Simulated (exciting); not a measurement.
# N K-edge absorption of Ca2NF, all-electron BSE, part 3 of 3

Wanted: the near-edge spectrum and the bound core excitons at the N K edge of Ca2NF.

exciting sodium; X-ray absorption, core-level Bethe-Salpeter equation, exchange and statically screened direct term, Tamm-Dancoff, all-electron LAPW+lo LDA.

So far. Step 6 (Exchange alone): Maxima (height): 4.7 eV (0.63), 6.6 eV (0.95), 9.9 eV (0.51) and 13.2 eV (0.43). The spectrum differs from the independent-particle run by 5 % r.m.s. Step 7 (Direct term alone): Maxima (height): 1.6 eV (1.06), 4.5 eV (0.80), 8.7 eV (0.39), 11.6 eV (0.26) and 20.6 eV (0.37). Against the singlet run the r.m.s. difference is 7 %. The highest maximum lies at 1.6 eV (1.06), against 1.9 eV (1.00).

### 9. Ground state with other settings

Level of this step: all-electron LAPW+lo DFT, LDA, ZORA valence, Dirac core, self-consistent field (exciting).

In this try the input is made faulty on purpose, to show what that does.

File input.xml:

```
<input>
  <title>Ca2NF</title>
  <structure speciespath="." autormt="false" epslat="1.0e-5">
    <crystal>
      <basevect>3.3481064063 1.9330301350 11.0010794904</basevect>
      <basevect>-3.3481064063 1.9330301350 11.0010794904</basevect>
      <basevect>0.0000000000 -3.8660602699 11.0010794904</basevect>
    </crystal>
    <species speciesfile="Ca.xml" rmt="2.464">
      <atom coord="0.7385980000 0.7385980000 0.7385980000"/>
      <atom coord="0.2614020000 0.2614020000 0.2614020000"/>
    </species>
    <species speciesfile="F.xml" rmt="2.300">
      <atom coord="0.5000000000 0.5000000000 0.5000000000"/>
    </species>
    <species speciesfile="N.xml" rmt="1.937">
      <atom coord="0.0000000000 0.0000000000 0.0000000000"/>
    </species>
  </structure>
  <groundstate do="fromscratch" xctype="LDA_PW" ngridk="4 4 4" rgkmax="3.5" gmaxvr="14" nempty="8" swidth="0.001" maxscl="100" epsengy="1e-5"/>
</input>
```

File SPECIES.xml, added lines:

```
<lo l="L">  <!-- L = 0, 1, 2 -->
  <wf matchingOrder="0" trialEnergy="0.1500" searchE="false"/>
  <wf matchingOrder="1" trialEnergy="0.1500" searchE="false"/>
  <wf matchingOrder="0" trialEnergy="0.9000" searchE="false"/>
</lo>
```

Launch:

```bash
> OMP_NUM_THREADS=1 mpirun -n 2 exciting
```

Numbers of over 12 decimals in the logs are rounded to 6 here.

What it wrote:

```text
EXCITING SODIUM started
********************************************************************************
* Ground-state run starting from atomic densities                              *
********************************************************************************
+ Starting initialization                                                      +
[... lattice and species ...]
 Spin treatment                             :    spin-unpolarised
 Number of Bravais lattice symmetries       :      12
[...]
+ Self-consistent loop stopped                                                 +
 STATE.OUT is written
********************************************************************************
* Groundstate module stopped                                                   *
********************************************************************************
 Total time spent (seconds)                 :        21.66
- CAUTION! Warnings have been written in file WARNING.OUT !                    -
| EXCITING SODIUM stopped                                                      =
[key lines of the parts left out:]
Total energy                               :     -1511.20629053
Fermi energy                               :         0.13084456
```

It took 22 s on 2 MPI ranks of Arm Neoverse V1, shared host.

Against the second ground state the total energy moves by 2271 meV an atom and the gap by -0.46 eV.

### 10. Another input

In this try the input is made faulty on purpose, to show what that does.

input.xml, as its differences from that of step 9:

```diff
@@ -19,3 +19,20 @@
   </structure>
-  <groundstate do="fromscratch" xctype="LDA_PW" ngridk="4 4 4" rgkmax="3.5" gmaxvr="14" nempty="8" swidth="0.001" maxscl="100" epsengy="1e-5"/>
+  <groundstate do="skip" xctype="LDA_PW" ngridk="4 4 4" rgkmax="3.5" gmaxvr="14" nempty="8" swidth="0.001" maxscl="100" epsengy="1e-5"/>
+  <xs xstype="BSE" ngridk="3 3 3" ngridq="3 3 3" vkloff="0.097 0.273 0.493" rgkmax="3.5" nempty="37" gqmax="3" lmaxapwwf="5" lmaxemat="2" broad="0.01654" tevout="true">
+    <energywindow intv="13.267 14.884" points="439"/>
+    <screening screentype="full" nempty="58"/>
+    <BSE xas="true" xasspecies="3" xasatom="1" xasedge="K" bsetype="singlet" nstlxas="1 33"/>
+    <qpointset>
+      <qpoint>0 0 0</qpoint>
+    </qpointset>
+    <plan>
+      <doonly task="xsgeneigvec"/>
+      <doonly task="writepmatxs"/>
+      <doonly task="scrgeneigvec"/>
+      <doonly task="scrwritepmat"/>
+      <doonly task="screen"/>
+      <doonly task="scrcoulint"/>
+      <doonly task="exccoulint"/>
+    </plan>
+  </xs>
 </input>
```

File input.xml for the last start (plan only):

```
  <plan>
    <doonly task="bse"/>
  </plan>
```

Launch:

```bash
> OMP_NUM_THREADS=1 mpirun -n 2 exciting
> OMP_NUM_THREADS=2 exciting
```

What it wrote:

```text
| EXCITING SODIUM started for task xsgeneigvec ( 301)                          =
One-shot GS runs for BSE calculations
One-shot GS runs for k+qmt/2 grids
Info(xsgeneigvec): Generating eigenvectors for Q-point      1
Info(xsgeneigvec): Generation of eigenvectors finished
| EXCITING SODIUM started for task writepmatxs ( 320)                          =
Info(writepmatxs): Momentum matrix elements finished
| EXCITING SODIUM started for task scrgeneigvec ( 401)                         =
One-shot GS runs for BSE calculations
One-shot GS runs for k+qmt/2 grids
[...]
Info(setup_bse_block): Setting up RR part of hamiltonian
Info(setup_bse_block): Singlet spin state
Info(bse): Diagonalizing RR Hamiltonian (TDA)
Info(bse): Invoking Lapack routine ZHEEVR
      1782 eigen solutions found in the interval:
         i1=       1 i2=    1782
Info(bse): Writing excition energies and oscillator strengths to text file.
Info(makespectrum_dist): Making spectrum using formula for coupling with time reversed AR basis.
Info(makespectrum_dist): Using formalism for vanishing momentum transfer.
Info(writederived): Writing quantities derived from the macroscopic dielectric function.
Info(bselauncher): Spectrum finished for iqmt=  1
Info(bselauncher): All done for BSE type singlet
```

Elapsed: 8.1 min, on 2 MPI ranks.

The input has a fault: the basis cutoff rgkmax is far too low. Against the singlet run the r.m.s. difference is 50 %. The highest maximum lies at 7.9 eV (0.87), against 1.9 eV (1.00). The first bright state moves from -0.30 to 0.71 eV. The lowest bare transition of this run lies at 1.49 eV, against 0.48. A small basis shifts bands and core levels against each other.

| E (eV) | first run | this run |
| --- | --- | --- |
| -4.0 | 0.02 | 0.01 |
| -3.0 | 0.03 | 0.02 |
| -2.0 | 0.05 | 0.03 |
| -1.0 | 0.11 | 0.04 |
| 0.0 | 0.41 | 0.08 |
| 1.0 | 0.92 | 0.27 |
| 2.0 | 1.00 | 0.57 |
| 3.0 | 0.86 | 0.75 |
| 4.0 | 0.76 | 0.67 |
| 5.0 | 0.74 | 0.53 |
| 6.0 | 0.34 | 0.51 |
| 7.0 | 0.31 | 0.65 |
| 8.0 | 0.35 | 0.86 |
| 9.0 | 0.38 | 0.47 |
| 10.0 | 0.31 | 0.29 |
| 11.0 | 0.25 | 0.52 |
| 12.0 | 0.26 | 0.33 |
| 13.0 | 0.25 | 0.36 |
| 14.0 | 0.17 | 0.33 |
| 15.0 | 0.14 | 0.23 |
| 16.0 | 0.14 | 0.14 |
| 17.0 | 0.15 | 0.18 |
| 18.0 | 0.19 | 0.16 |
| 19.0 | 0.23 | 0.21 |
| 20.0 | 0.31 | 0.19 |
| 21.0 | 0.36 | 0.26 |

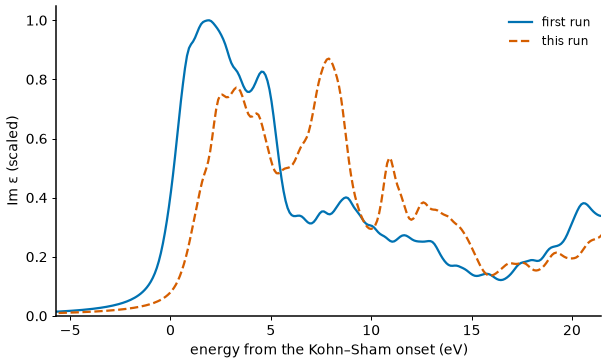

This run beside the first singlet run.

### 11. The levels of theory side by side

| level | curve passes 0.15 (eV) | highest maximum (eV) | its height |
| --- | --- | --- | --- |
| IP | 1.4 | 6.5 | 0.97 |
| RPA | 1.6 | 6.6 | 0.95 |
| direct only | -0.8 | 1.6 | 1.06 |
| singlet | -0.7 | 1.9 | 1.00 |

| E (eV) | IP | RPA | direct only | singlet |
| --- | --- | --- | --- | --- |
| -4.0 | 0.01 | 0.01 | 0.02 | 0.02 |
| -3.0 | 0.01 | 0.01 | 0.04 | 0.03 |
| -2.0 | 0.02 | 0.02 | 0.06 | 0.05 |
| -1.0 | 0.02 | 0.02 | 0.13 | 0.11 |
| 0.0 | 0.05 | 0.04 | 0.49 | 0.41 |
| 1.0 | 0.12 | 0.11 | 1.01 | 0.92 |
| 2.0 | 0.23 | 0.21 | 1.04 | 1.00 |
| 3.0 | 0.41 | 0.37 | 0.85 | 0.86 |
| 4.0 | 0.58 | 0.53 | 0.75 | 0.76 |
| 5.0 | 0.63 | 0.59 | 0.69 | 0.74 |
| 6.0 | 0.76 | 0.72 | 0.33 | 0.34 |
| 7.0 | 0.78 | 0.81 | 0.30 | 0.31 |
| 8.0 | 0.43 | 0.44 | 0.34 | 0.35 |
| 9.0 | 0.34 | 0.35 | 0.37 | 0.38 |
| 10.0 | 0.50 | 0.51 | 0.29 | 0.31 |
| 11.0 | 0.41 | 0.41 | 0.24 | 0.25 |
| 12.0 | 0.33 | 0.33 | 0.25 | 0.26 |
| 13.0 | 0.42 | 0.42 | 0.24 | 0.25 |
| 14.0 | 0.36 | 0.37 | 0.16 | 0.17 |
| 15.0 | 0.26 | 0.27 | 0.14 | 0.14 |
| 16.0 | 0.22 | 0.22 | 0.13 | 0.14 |
| 17.0 | 0.17 | 0.18 | 0.14 | 0.15 |
| 18.0 | 0.17 | 0.17 | 0.19 | 0.19 |
| 19.0 | 0.18 | 0.18 | 0.23 | 0.23 |
| 20.0 | 0.22 | 0.22 | 0.31 | 0.31 |
| 21.0 | 0.30 | 0.30 | 0.34 | 0.36 |

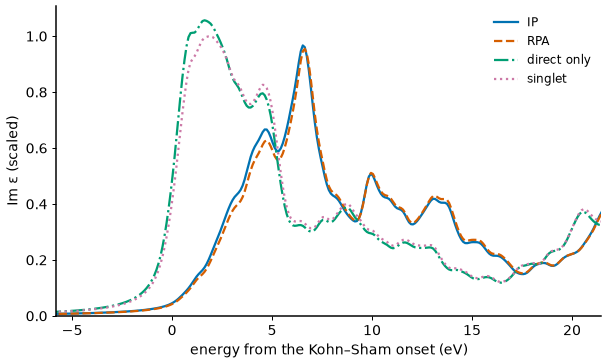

The spectrum at each level.

### 12. What came out

- absorber and edge: N K, atom 4
- surroundings: 6 Ca at 2.40 Å (octahedral, site symmetry -3m)
- first bright state: -0.30 eV from the Kohn–Sham onset, on this mesh
- highest maximum: 1.9 eV
- cost of the BSE run: 15 min on 2 MPI ranks of Arm Neoverse V1, shared host; the last task ran on as many threads

In words: Is a core exciton bound? Undecided on this mesh: the first bright state (over 5 % of the brightest) lies at -0.30 eV from the Kohn–Sham onset and at -0.79 eV from the lowest bare transition of its own mesh. Changing the half width (eV) from 0.45 to 1.35 alters the spectrum by 22 % r.m.s. Exchange alone changes the independent-particle spectrum by 5 % r.m.s. Leaving exchange out of the full kernel changes the spectrum by 7 % r.m.s. A mesh of 27 points doesn't converge binding energies, and fine structure above the first lines is partly noise of the mesh. Exchange and the short-range direct term aren't converged in the kernel cutoff. The zero comes from the unshifted 4×4×4 ground-state mesh; it is exact only where the band minimum lies on that mesh. The Kohn–Sham onset, 372 eV, is no photon energy: the scale needs a rigid shift. No quasiparticle correction widens the gap or stretches the bands. Vibrations and energy-dependent lifetimes are left out. The structure is a Materials Project entry, computed there, and may be a hypothetical form.

[Banner, clock and machine lines of the logs are left out without a mark of their own.]

[Logs are printed without paths, hosts, clocks, repeated set-up lines and the standing remarks that a program may print on its own settings, such as how far it seeks lower states.]

[Hosts, paths, dates, database ids (printed as entryN), source tags and the programs' standing remarks are cut or masked in the printed files.]
